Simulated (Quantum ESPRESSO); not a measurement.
# Atoms in Fe₃S₄

Fe₃S₄ in the cubic space group Fd3̄m; a = 10.187 Å. The picture shows the structure after relaxing cell and atoms with PBEsol+U in Quantum ESPRESSO.

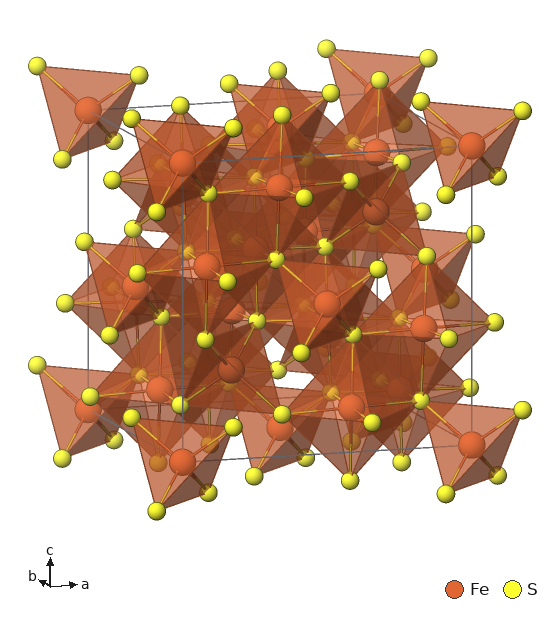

The Fe atoms sit inside the shaded polyhedra. The frame is the conventional cell. Atoms beyond the cell are drawn where they complete the neighbours of those inside.

Of the 24 Fe atoms in the cell, 8 have four S neighbours, 2.34 Å away, at the corners of a regular tetrahedron. The other 16 have six S neighbours, 2.47 Å away, at the corners of an octahedron. Each S is bound to four Fe. Taken together, the bonds run through the whole crystal in three dimensions.

With 8 formula units in a cell of 1057.3 Å³ the density is 3.72 g/cm³.

Run time: 31 min on 4 MPI ranks of Arm Neoverse V2, shared host (Quantum ESPRESSO's pw.x, cell relaxation, PBEsol+U, spin-polarised, Fe3S4, 14 atoms, k-mesh 4×4×4, cutoff 612.3 eV).

[This study's Quantum ESPRESSO runs used version 7.5.]
